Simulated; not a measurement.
# How the lattice of SrCl₂ takes up heat

SrCl₂ (space group Fm3̄m, No. 225); a = 7.039 Å. The phonons behind the curve were computed with PBE from force constants that density-functional perturbation theory gave on 2 × 2 × 2 wavevectors (a plane-wave cutoff of 925 eV and 6 × 6 × 6 k-points).

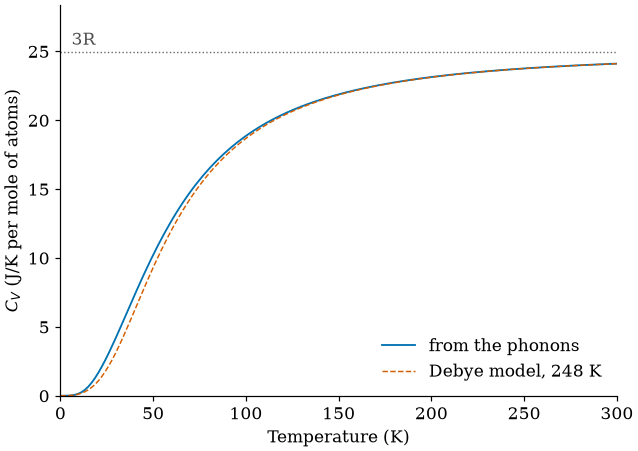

At 300 K the heat capacity is 24.1 J/K per mole of atoms, 97 % of the classical 3R = 24.9. It passes half of the classical value at 59 K. The highest phonon frequency is 217 cm⁻¹, which corresponds to 312 K: far below that temperature the stiffest modes are hardly excited. The dashed line is a Debye model with 248 K, taken from the second moment of the spectrum. It departs most near 36 K, where it is 1.1 J/K lower than the sum over the computed modes. All of this is harmonic, at constant volume.

Measured cost: 75 s on 4 threads of Arm Neoverse V1, shared host (DFPT phonons, PBE, SrCl2, 3 atoms, k-mesh 6×6×6, cutoff 925.2 eV, q-mesh 2×2×2).
